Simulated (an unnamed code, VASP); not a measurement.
## Cross-check of LaP between VASP and the unnamed code

Aim: how closely do two programs agree when they are given the same cell, functional and k mesh?

Calculated with the unnamed code; plane waves, with VASP 6.6.1 beside it; zone-centre phonons at PBEsol.

## Step 1: The structure

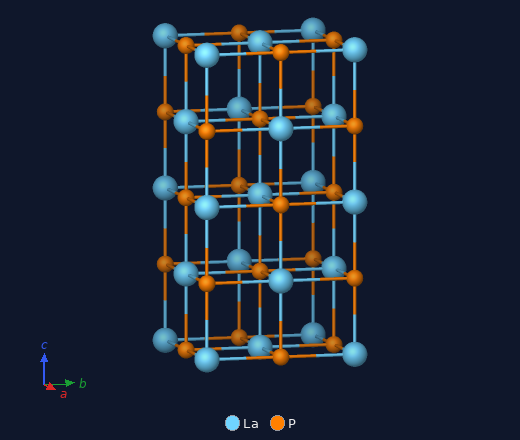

Start, viewed slightly off an axis; lanthanum blue, phosphorus orange. 1×1×2 cells are drawn. This picture shows the conventional cell, with its axes. Some periodic images of atoms are drawn too.

## Step 2: unnamed code: zone-centre phonons, PBEsol

The unnamed code runs on its default PAW (the set named soft_2) files.

Second derivatives magnify differences that forces hide, and they need a tight electronic threshold.

The input, input.yaml:

```yaml
crystal:
  lattice:
    - [0.0, 2.9883543594, 2.9883543594]
    - [2.9883543594, 0.0, 2.9883543594]
    - [2.9883543594, 2.9883543594, 0.0]
  atoms:
    - { symbol: La, position: [0.0, 0.0, 0.0] }
    - { symbol: P, position: [0.5, 0.5, 0.5] }
hamiltonian:
  xc: pbesol
  pseudopotentials: { kind: paw }
kpoints:
  mp_grid: { grid: [12, 12, 12] }
scf:
  occupations: { method: gaussian, width: 0.05 }
phonons:
  method: dfpt
  qpoints: [[0, 0, 0]]
```

The run is started by

```console
dft run input.yaml --threads 4 --pin off --max-ram 9216MiB --backend cpu --events-out ev --progress --plain --runs-dir out
```

Numbers of over 12 decimals in the logs are rounded to 6 here.

What it wrote:

```text
Engine: dft, aarch64-unknown-linux-gnu
Pseudopotentials: kind: paw
Pseudopotential: La, paw, valence charge 11, recommended cutoff 420 eV (normal), La.paw
Pseudopotential: P, paw, valence charge 5, recommended cutoff 420 eV (normal), P.paw
Functional definition: PBEsol
  exchange = pbesol_x
  correlation = pbesol_c
Crystal: 2 atoms, lattice volume = 53.374 Å³
Basis set: ecut = 420 eV, 1037 PW (Γ), exchange–correlation on 60×60×60 points (8 copies of the dense FFT grid, shifted against one another)
Bands: 12, of which v1, the nominal top of the filled ones, is band 8 counted from 1 (7 counted from 0)
Symmetry: 48 space group operations
k-points: 163 of 1728 (irreducible under 8 space group operations, time reversal used)
Non-local potential: La, projectors of the file, l = 0: 3, l = 1: 2, l = 2: 2, l = 3: 3
Non-local potential: P, projectors of the file, l = 0: 2, l = 1: 2, l = 2: 2
PAW form: soft (Blöchl's): semilocal exchange-correlation on the pseudo side does not see the compensation charge
PAW frozen core: La, regenerated for the run's functional, and the local potential with it (the file was generated under x = pbe(κ = 0.804, μ = 0.219515), c = pbe(β = 0.066725))
PAW frozen core: P, regenerated for the run's functional, and the local potential with it (the file was generated under x = pbe(κ = 0.804, μ = 0.219515), c = pbe(β = 0.066725))
PAW one-centre angular grid: La, 590 points (default); XC on 64 Gauss nodes
PAW one-centre angular grid: P, 110 points (default); XC on 64 Gauss nodes
Initial density: superposition of atomic densities (neutral atoms: chi_scale 0, normalization atom), corrected by the library's trained network
Initial wavefunctions: pseudopotential atomic-orbital guess
Functional: x = pbesol(κ = 0.804, μ = 0.123457), c = pbesol(β = 0.046)
SCF iter   1: F=—  HF=-6904.437694 eV  |F-HF|=—  |Δ(HF+E_count)|=         —  Δρ=3.33e-3  dr2=1.11e-2  ethr=1.77e-3  ⟨swp⟩=5.1  Hψ=10730  notcnv=0
preconditioner: auto → Kerker (q_TF=auto, 2.232 Å⁻¹)  [metal: Δε(μ)=0.081 eV  Ē_g=10.912 eV  σ=0.050 eV  W_gap=0.49  n_scr=14 (ndim 8)  ℏωp=19.0 eV  f_vac=0.000  D(μ)=0.17/eV (n_scr^D=0)]
SCF iter   2: F=—  HF=-6904.434565 eV  |F-HF|=—  |Δ(HF+E_count)|=   3.13e-3  Δρ=1.56e-3  dr2=2.20e-3  ethr=6.91e-5  ⟨swp⟩=2.4  Hψ=4656  notcnv=0
preconditioner: auto → none  [insulator: Δε(μ)=0.111 eV  Ē_g=10.926 eV  σ=0.050 eV  W_gap=0.51  n_scr=14 (ndim 8)  ℏωp=19.0 eV  f_vac=0.000  D(μ)=0.17/eV (n_scr^D=0)  ε∞_Penn≈4.0]
SCF iter   3: F=—  HF=-6904.434137 eV  |F-HF|=—  |Δ(HF+E_count)|=   4.28e-4  Δρ=3.83e-4  dr2=1.41e-4  ethr=1.37e-5  ⟨swp⟩=2.2  Hψ=3240  notcnv=0
SCF iter   4: F=—  HF=-6904.434110 eV  |F-HF|=—  |Δ(HF+E_count)|=   2.64e-5  Δρ=9.05e-5  dr2=5.74e-6  ethr=8.84e-7  ⟨swp⟩=2.1  Hψ=2660  notcnv=0
SCF iter   5: F=—  HF=-6904.434108 eV  |F-HF|=—  |Δ(HF+E_count)|=   2.58e-6  Δρ=1.69e-5  dr2=1.14e-7  ethr=3.59e-8  ⟨swp⟩=2.5  Hψ=3353  notcnv=0
SCF iter   6: F=—  HF=-6904.434108 eV  |F-HF|=—  |Δ(HF+E_count)|=   2.05e-7  Δρ=2.80e-6  dr2=1.81e-9  ethr=7.14e-10  ⟨swp⟩=2.1  Hψ=3292  notcnv=0
SCF iter   7: F=—  HF=-6904.434108 eV  |F-HF|=—  |Δ(HF+E_count)|=  6.84e-10  Δρ=3.11e-7  dr2=4.80e-11  ethr=1.13e-11  ⟨swp⟩=2.0  Hψ=3169  notcnv=0
SCF iter   8: F=-6904.434108 eV  HF=-6904.434108 eV  |F-HF|=0.00e0  |Δ(HF+E_count)|=  6.37e-12  Δρ=3.01e-8  dr2=1.73e-13  ethr=1.00e-12  ⟨swp⟩=7.1  Hψ=11737  notcnv=0
SCF 1 converged in 8 iterations: F = -6904.434108 eV  dr2 = 1.73e-13
  greatest PAW one-centre occupation: 0.972 electrons in one spin orbital (limit 2), on the La atom at site 0 (counted from 0), in its partial waves of l = 0
DFPT response loops at Γ: preconditioner auto → Kerker (q_TF=auto, 2.232 Å⁻¹) (partly filled bands, converged f_vac=0.000); β = 1.00, the filter's whole step (`scf.mixing.beta` (0.50) is not read by the response loops under this deck's `scf.mixing.preconditioner`; to damp them name `kerker` or `kerker_dos`, under which they read `scf.mixing.beta`, and type it under 1.00, their step now; both keys bind the ground state too); Broyden in place of MSR1
SCF converged after 8 iterations
Free energy (F): -6904.434108 eV
Harris-Foulkes:  -6904.434108 eV  (|F-HF|=0.00e0)
Internal energy: -6904.433897 eV  (E = F + TS)
E sigma→0 (E₀):  -6904.434002 eV
Entropy (-TS):   -0.000211 eV (-0.105 meV/atom)
Fermi energy:    9.133880 eV
--- Per-component energies (eV) ---
  E_band       = -34.076126
  E_kinetic    = 262.062625
  E_local      = -383.004967  (includes V_loc(G=0)·N_el)
  E_nonlocal   = 131.623309
  E_hartree    = 118.391716
  E_xc         = -199.763036
  E_vxc        = -208.418422  (∫ρ·V_xc dr)
  E_paw        = -5883.179079  (= ΣΔE_a)
  E_vpaw       = -73.122103  (= ΣTr[D̂ρ^β])
  E_aug_tail   = 0.000003  (compensation charges beyond the density's cutoff)
  E_ewald      = -950.780073
  E_core_change = 0.215606  (= ΣΔE_core)
  E_smearing   = -0.000211  (= −TS)
  E_closure    = -0.000000  (closes the sum)
  Σ components = -6904.434108   (vs F -6904.434108, Δ=0.00e0)
--- Band table (eV; the first three rows and the last of 163) ---
  k-point 0: bands = [... 4 lower, -0.0681, 9.2468, 9.2468, 9.2468, 10.8837, 10.8837, 10.8837, 11.7887]
  k-point 1: bands = [... 4 lower, 0.0357, 8.8982, 9.0214, 9.0214, 10.8870, 10.9871, 10.9871, 11.9310]
  k-point 2: bands = [... 4 lower, 0.3177, 8.1533, 8.5571, 8.5571, 10.9124, 11.2448, 11.2448, 12.1212]
  k-point 162: bands = [... 4 lower, 0.7555, 7.4294, 8.1692, 8.1692, 11.3661, 11.3661, 12.1952, 12.1952]
--- Phonons (Γ-DFPT): 2 representative perturbations + reference, on 163 of 1728 k-points (Σ response iterations 6) ---
  k mesh reduced under 8 symmetry operations, with k and −k counted as one. Each operation leaves every solved perturbation unchanged. A smaller set is not used because it would not reduce the number of displacements times k-points to solve
  ASR residual: 4.932e-5 → 0.000e0 eV/Å²; symmetrization residual: 6.577e-7 eV/Å²
  ASR residual per site (eV/Å²): 4.93e-5 5.40e-6
  Γ frequencies (cm⁻¹): 0.00 0.00 0.00 171.54 171.54 171.54
  non-analytic LO–TO correction: not included (Born effective charges unavailable; polar crystals: no LO–TO splitting at Γ)
--- Phonons (arbitrary-q DFPT): 1 explicit q-point ---
  q = [0, 0, 0] (of the zone-centre solve; hermiticity 4.80e-7, symmetrization 5.83e-14): -0.00 -0.00 0.00 171.54 171.54 171.54
  sum rule: each row above includes the acoustic sum rule's correction from the zone centre's row sums; it moved no ω² by more than (0.31 cm⁻¹)²
```

Wall time 7.7 s (4 threads of Arm Neoverse V1, shared host); peak memory 0.69 GiB.

The column dr2 measures how far the density is from self-consistency, as an energy; F and HF (Harris–Foulkes) agree once it is small.

(Continued in part 2 of 2.)

[Lines on the potential files, build, host, timing and source positions are cut from VASP's logs without a mark.]

[Logs are printed without paths, hosts, clocks, repeated set-up lines and the standing remarks that a program may print on its own settings, such as how far it seeks lower states.]

[Hosts, paths, dates, database ids (printed as entryN), source tags and the programs' standing remarks are cut or masked in the printed files.]
